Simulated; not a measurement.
# Run report: Ta$_{6}$C, single-point calculation

The run: single-point calculation of Ta$_{6}$C (slab, 7 atoms in the cell). Method and program: DFT PBEsol, scalar-relativistic, plane waves, PAW, no spin polarisation.

The structure derives from an entry of the Crystallography Open Database. It belongs to a series of runs on one base structure; here: C lifted by +3.00 A from its best place. Figures and captions count atoms from 1; the log counts them from 0 in places.

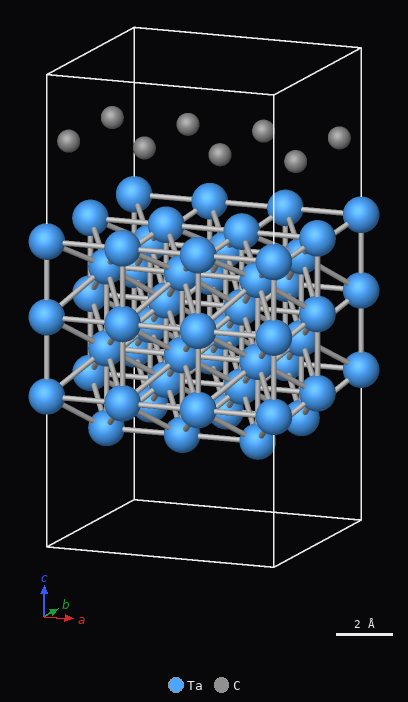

Figure 1. The structure (ball-and-stick view of the 3 × 2 repeat of the cell, with the vacuum cut short, seen slightly off an axis). An atom can appear more than once, as a periodic image.

## Results in brief

- outcome: converged
- electrons treated: 82
- free energy: −59072.1723 eV
- work function, top face: 5.93 eV
- work function, bottom face: 3.84 eV
- Fermi energy: 3.413 eV
- gap on the k-point mesh: none (metallic)
- work function (upper face): 5.93 eV
- largest force (length of the vector): 1.656 eV/Å
- hardware: 2 threads of Arm Neoverse V2, 24 GiB of memory available, shared host
- wall time: 19 s (CPU time 37 s)
- peak memory: 0.63 GiB

Spin–orbit coupling is left out, which matters for Ta.

## Input file
```yaml
crystal:
  lattice:
    - [2.952588334, 0.0, 0.0]
    - [0.0, 4.1755904661, 0.0]
    - [0.0, 0.0, 26.3814708351]
  atoms:
    - { symbol: Ta, position: [0.5, 0.5, 0.3221958341] }
    - { symbol: Ta, position: [0.0, 0.0, 0.3781553435] }
    - { symbol: Ta, position: [0.5, 0.5, 0.434114853] }
    - { symbol: Ta, position: [0.0, 0.0, 0.4894831972] }
    - { symbol: Ta, position: [0.5, 0.5, 0.5494072472] }
    - { symbol: Ta, position: [0.0, 0.0, 0.5956583999] }
    - { symbol: C, position: [0.0, 0.5, 0.720099482] }
basis:
  ecutwfc: 420
kpoints:
  mp_grid: { grid: [10, 7, 1] }
hamiltonian:
  xc: pbesol
scf:
  occupations: { method: gaussian, width: 0.1 }
output:
  forces: true
  stress: true
  eigenvalues: true
efield:
  axis: 3
  dipole_correction: true
  ramp_width: 0.04
```

Run as:
```bash
dft run input.yaml --threads 2 --pin off --max-ram 5120MiB --backend cpu --events-out ev --progress --plain --runs-dir out
```

## What the program printed
```
Engine: dft, aarch64-unknown-linux-gnu
Pseudopotentials: kind: paw
Pseudopotential: Ta, paw, valence charge 13, recommended cutoff 420 eV (normal), Ta.paw
Pseudopotential: C, paw, valence charge 4, recommended cutoff 420 eV (normal), C.paw
Functional definition: PBEsol
  exchange = pbesol_x
  correlation = pbesol_c
Crystal: 7 atoms, lattice volume = 325.252 Å³
Basis set: ecut = 420 eV, 6313 PW (Γ), exchange–correlation on 40×60×360 points (8 copies of the dense FFT grid, shifted against one another)
Bands: 50, of which v1, the nominal top of the filled ones, is band 41 counted from 1 (40 counted from 0)
Symmetry: 4 space group operations
Space group: Pmm2 (ITA 25), of the structure as read, at distance tolerance 6.9e-5 Å
k-points: 24 of 70
Non-local potential: Ta, projectors of the file, l = 0: 3, l = 1: 2, l = 2: 2, l = 3: 1
Non-local potential: C, projectors of the file, l = 0: 2, l = 1: 2, l = 2: 1
PAW form: soft (Blöchl's): semilocal exchange-correlation on the pseudo side does not see the compensation charge
PAW frozen core: Ta, regenerated for the run's functional, and the local potential with it (the file was generated under x = pbe(κ = 0.804, μ = 0.2195149727645171), c = pbe(β = 0.06672455060314922))
PAW frozen core: C, regenerated for the run's functional, and the local potential with it (the file was generated under x = pbe(κ = 0.804, μ = 0.2195149727645171), c = pbe(β = 0.06672455060314922))
PAW one-centre angular grid: Ta, 590 points (default); XC on 64 Gauss nodes
PAW one-centre angular grid: C, 110 points (default); XC on 64 Gauss nodes
Initial density: superposition of atomic densities (neutral atoms: chi_scale 0, normalization atom), corrected by the library's trained network
Initial wavefunctions: pseudopotential atomic-orbital guess
Functional: x = pbesol(κ = 0.804, μ = 0.12345679012345678), c = pbesol(β = 0.046)
SCF iter   1: F=—  HF=-59072.310791 eV  |F-HF|=—  |Δ(HF+E_count)|=         —  Δρ=1.36e-2  dr2=9.02e0  ethr=1.77e-3  p=-0.143 e·Å  D=-7.96e-2 V/Å  ΔV_dip=2.10 eV  dr2_dipole=5.09e0  V_vac-E_F(+/−)=6.20/4.10 eV  ⟨swp⟩=10.0  Hψ=5877  notcnv=0
efield: sawtooth ramp at fractional position 0.0011 (placed from the atoms, in the widest stretch of the axis that holds none; the zero of the levels goes with the place), width 0.0400; the density the first Hamiltonian is built on has a dipole p = -0.143 e·Å; the dipole correction subtracts the counter field D = -7.96e-2 V/Å, which shifts the + side's vacuum level by +2.10 eV against the − side's; the planar-averaged density in the ramp window peaks in size at 7.6e-5 e/Å³
preconditioner: auto → LDOS  [metal: Δε(μ)=0.017 eV  Ē_g=3.465 eV  σ=0.100 eV  W_gap=0.10  n_scr=50 (ndim 8)  ℏωp=12.0 eV  f_vac=0.496  D(μ)=9.88/eV (n_scr^D=66)  β→1.0]
SCF iter   2: F=—  HF=-59072.244330 eV  |F-HF|=—  |Δ(HF+E_count)|=   6.65e-2  Δρ=1.39e-2  dr2=7.18e0  ethr=1.77e-3  p=-0.123 e·Å  D=-6.84e-2 V/Å  ΔV_dip=1.80 eV  dr2_dipole=3.66e0  V_vac-E_F(+/−)=5.84/4.03 eV  ⟨swp⟩=2.0  Hψ=1757  notcnv=0  defer=16
SCF iter   3: F=—  HF=-59072.176305 eV  |F-HF|=—  |Δ(HF+E_count)|=   6.80e-2  Δρ=3.48e-3  dr2=5.63e-1  ethr=1.77e-3  p=-0.135 e·Å  D=-7.52e-2 V/Å  ΔV_dip=1.98 eV  dr2_dipole=3.22e-1  V_vac-E_F(+/−)=5.95/3.97 eV  ⟨swp⟩=1.7  Hψ=1226  notcnv=0  defer=14
SCF iter   4: F=—  HF=-59072.172516 eV  |F-HF|=—  |Δ(HF+E_count)|=   3.79e-3  Δρ=6.92e-4  dr2=4.89e-3  ethr=6.87e-4  p=-0.136 e·Å  D=-7.56e-2 V/Å  ΔV_dip=1.99 eV  dr2_dipole=8.31e-4  V_vac-E_F(+/−)=5.93/3.94 eV  ⟨swp⟩=1.0  Hψ=1312  notcnv=0  defer=14
SCF iter   5: F=—  HF=-59072.172231 eV  |F-HF|=—  |Δ(HF+E_count)|=   2.85e-4  Δρ=5.75e-4  dr2=1.49e-2  ethr=5.96e-6  p=-0.138 e·Å  D=-7.68e-2 V/Å  ΔV_dip=2.03 eV  dr2_dipole=8.67e-3  V_vac-E_F(+/−)=5.92/3.89 eV  ⟨swp⟩=2.0  Hψ=1569  notcnv=0  defer=14
SCF iter   6: F=—  HF=-59072.172151 eV  |F-HF|=—  |Δ(HF+E_count)|=   8.06e-5  Δρ=6.61e-5  dr2=5.57e-5  ethr=5.96e-6  p=-0.140 e·Å  D=-7.79e-2 V/Å  ΔV_dip=2.06 eV  dr2_dipole=2.68e-5  V_vac-E_F(+/−)=5.92/3.87 eV  ⟨swp⟩=1.0  Hψ=1157  notcnv=0  defer=14
SCF iter   7: F=—  HF=-59072.172269 eV  |F-HF|=—  |Δ(HF+E_count)|=   1.18e-4  Δρ=3.19e-5  dr2=9.33e-6  ethr=6.79e-8  p=-0.141 e·Å  D=-7.86e-2 V/Å  ΔV_dip=2.07 eV  dr2_dipole=1.51e-7  V_vac-E_F(+/−)=5.92/3.85 eV  ⟨swp⟩=2.6  Hψ=1688  notcnv=0  defer=12
SCF iter   8: F=—  HF=-59072.172270 eV  |F-HF|=—  |Δ(HF+E_count)|=   1.49e-6  Δρ=3.52e-5  dr2=3.32e-5  ethr=1.14e-8  p=-0.142 e·Å  D=-7.88e-2 V/Å  ΔV_dip=2.08 eV  dr2_dipole=1.38e-5  V_vac-E_F(+/−)=5.93/3.85 eV  ⟨swp⟩=2.0  Hψ=1460  notcnv=0  defer=12  recentre
SCF iter   9: F=—  HF=-59072.172270 eV  |F-HF|=—  |Δ(HF+E_count)|=   2.21e-8  Δρ=6.69e-6  dr2=5.19e-7  ethr=1.14e-8  p=-0.142 e·Å  D=-7.89e-2 V/Å  ΔV_dip=2.08 eV  dr2_dipole=1.09e-7  V_vac-E_F(+/−)=5.93/3.84 eV  ⟨swp⟩=1.1  Hψ=1162  notcnv=0  defer=12
SCF iter  10: F=-59072.172270 eV  HF=-59072.172270 eV  |F-HF|=8.66e-9  |Δ(HF+E_count)|=   3.72e-8  Δρ=1.87e-6  dr2=3.15e-8  ethr=1.22e-10  p=-0.142 e·Å  D=-7.90e-2 V/Å  ΔV_dip=2.08 eV  dr2_dipole=5.89e-11  V_vac-E_F(+/−)=5.93/3.84 eV  ⟨swp⟩=14.8  Hψ=6062  notcnv=0
SCF 1 converged in 10 iterations: F = -59072.172270 eV  dr2 = 3.15e-8
  greatest PAW one-centre occupation: 1.000 electrons in one spin orbital (limit 2), on the Ta atom at site 3 (counted from 0), in its partial waves of l = 0
```

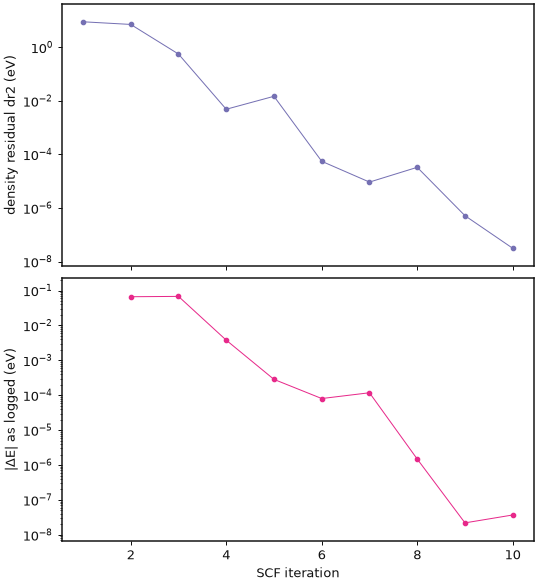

Figure 2. Convergence of the self-consistent field: density residual dr2 and size of the energy change against the SCF iteration. The residual falls unevenly and jumps up by a factor of two or more 2 times on the way down.

```
SCF converged after 10 iterations
Free energy (F): -59072.172270 eV
Harris-Foulkes:  -59072.172270 eV  (|F-HF|=8.66e-9)
Internal energy: -59072.112337 eV  (E = F + TS)
E sigma→0 (E₀):  -59072.142304 eV
Entropy (-TS):   -0.059933 eV (-8.562 meV/atom)
Fermi energy:    3.413411 eV
Dipole field:    D = -0.078948 V/Å  (p = -0.141906 e·Å, saw-weighted, corrected)
Work function:   Φ+ = 5.9261 eV   Φ− = 3.8434 eV
Levels:          The Fermi level and band energies are counted from a zero that moves with the ramp; work functions are not
--- Per-component energies (eV) ---
  E_band       = -1842.273091
  E_kinetic    = 2251.993658
  E_local      = -89805.329191  (includes V_loc(G=0)·N_el)
  E_nonlocal   = 132.634954
  E_hartree    = 43769.650945
  E_xc         = -1334.085901
  E_vxc        = -1261.636044  (∫ρ·V_xc dr)
  E_paw        = -49726.033218  (= ΣΔE_a)
  E_vpaw       = -691.201669  (= ΣTr[D̂ρ^β])
  E_aug_tail   = 0.000885  (compensation charges beyond the density's cutoff)
  E_efield     = 0.005602  (sawtooth field / dipole correction)
  E_vefield    = -8.021063  (∫n·V_field dr)
  E_ewald      = 35637.746950
  E_core_change = 1.302979  (= ΣΔE_core)
  E_smearing   = -0.059933  (= −TS)
  E_closure    = -0.000000  (closes the sum)
  Σ components = -59072.172270   (vs F -59072.172270, Δ=0.00e0)
--- Forces (eV/Å), atoms counted from 1 ---
  atom   1  Ta     0.00000000     0.00000000     1.41720573
  atom   2  Ta     0.00000000     0.00000000    -1.65630660
  atom   3  Ta     0.00000000     0.00000000     0.20705896
  atom   4  Ta     0.00000000     0.00000000     0.04114295
  atom   5  Ta     0.00000000     0.00000000    -0.11063567
  atom   6  Ta     0.00000000     0.00000000     0.90989519
  atom   7  C      0.00000000     0.00000000    -0.80836804
  max |Σ_I F_I| component: 7.48e-6 eV/Å
--- Stress (GPa, compression-positive) ---
       -5.026789       0.000000       0.000000
        0.000000      -4.008621       0.000000
        0.000000       0.000000      -2.086966
  P = ⅓ Tr σ = -3.7075 GPa (-37.075 kbar)
--- Band table (eV; the first three rows and the last of 24) ---
  k-point 0: bands = ["-64.5410", "-64.3441", "-64.1137", "-64.0236", "-63.9816", "-63.9397", "-31.1982", "-31.1909", "-31.1514", "-31.0620", "-30.8555", "-30.7655", "-30.6564", "-30.5893", "-30.5738", "-30.5614", "-30.5332", "-30.3877", "-30.2630", "-30.2323", "-30.2017", "-30.1340", "-30.1042", "-30.0604", "-5.3573", "-4.3078", "-2.9193", "-1.1330", "-0.7743", "0.0432", "0.2907", "0.4799", "1.2986", "1.7653", "2.2594", "2.5934", "2.7191", "3.1388", "3.1498", "3.4973", "3.5804", "3.6728", "3.9523", "4.1573", "4.3428", "4.3867", "4.5309", "5.2544", "5.2788", "5.5413"]
  k-point 1: bands = ["-64.5405", "-64.3424", "-64.1117", "-64.0221", "-63.9831", "-63.9439", "-31.2411", "-31.1969", "-31.1286", "-31.0394", "-30.9378", "-30.7024", "-30.6507", "-30.6415", "-30.5770", "-30.5312", "-30.4368", "-30.3770", "-30.3089", "-30.2338", "-30.1703", "-30.1453", "-30.1367", "-30.0773", "-5.3320", "-4.0453", "-2.7331", "-1.1385", "-0.6886", "0.0303", "0.1681", "0.4177", "1.3290", "1.8944", "2.2970", "2.6379", "2.8008", "3.1443", "3.3391", "3.3815", "3.5054", "3.9560", "4.0010", "4.0403", "4.2839", "4.3336", "4.3836", "4.8158", "5.3284", "5.3598"]
  k-point 2: bands = ["-64.5394", "-64.3385", "-64.1072", "-64.0176", "-63.9864", "-63.9548", "-31.2853", "-31.2375", "-31.1141", "-31.0103", "-30.9706", "-30.7697", "-30.6377", "-30.5911", "-30.5470", "-30.4384", "-30.3824", "-30.3456", "-30.3361", "-30.2372", "-30.2005", "-30.1738", "-30.1599", "-30.1220", "-5.2749", "-3.3006", "-2.2220", "-1.1467", "-0.6265", "-0.3452", "-0.1608", "0.7609", "1.5887", "2.1188", "2.3952", "2.5683", "2.8330", "2.9730", "3.2187", "3.5555", "3.6040", "3.8900", "3.9373", "4.2146", "4.2494", "4.3433", "4.4590", "4.5091", "4.9800", "5.1727"]
  k-point 23: bands = ["-64.5054", "-64.3009", "-64.0689", "-63.9772", "-63.9537", "-63.9342", "-31.3031", "-31.2975", "-31.1946", "-31.1814", "-31.1058", "-31.0282", "-30.9657", "-30.9353", "-30.7215", "-30.6249", "-30.5703", "-30.5271", "-30.4191", "-30.3725", "-30.3368", "-30.2832", "-30.2585", "-30.2438", "-4.1430", "-0.7867", "-0.7559", "0.3344", "0.4435", "0.7468", "0.8555", "1.5970", "1.7177", "1.8352", "2.0052", "2.3779", "2.6502", "2.8101", "2.9928", "3.3061", "3.4394", "3.5264", "3.6489", "3.8846", "3.9668", "4.0166", "5.0260", "5.0731", "5.0986", "5.1095"]
```

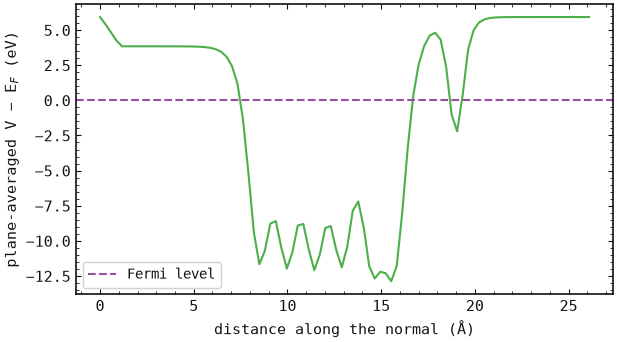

Figure 3. Plane average of the electrostatic potential energy of an electron across the cell, from the Fermi level. The vacuum level lies 5.93 eV above the Fermi level on the upper side and 3.84 eV on the lower.

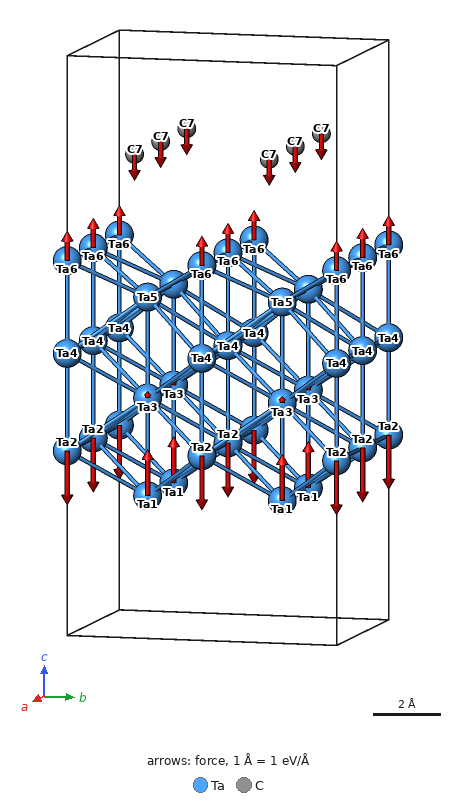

Figure 4. Forces on the atoms as red arrows (ball-and-stick view of the 2 × 2 repeat of the cell, with the vacuum cut short, seen slightly off an axis; atoms are numbered from 1 in the order of the input); the smallest are left out. The largest act on Ta2 (1.66 eV/Å); Ta1 (1.42 eV/Å); Ta6 (0.91 eV/Å); C7 (0.81 eV/Å). The geometry is not a stationary point of this energy.
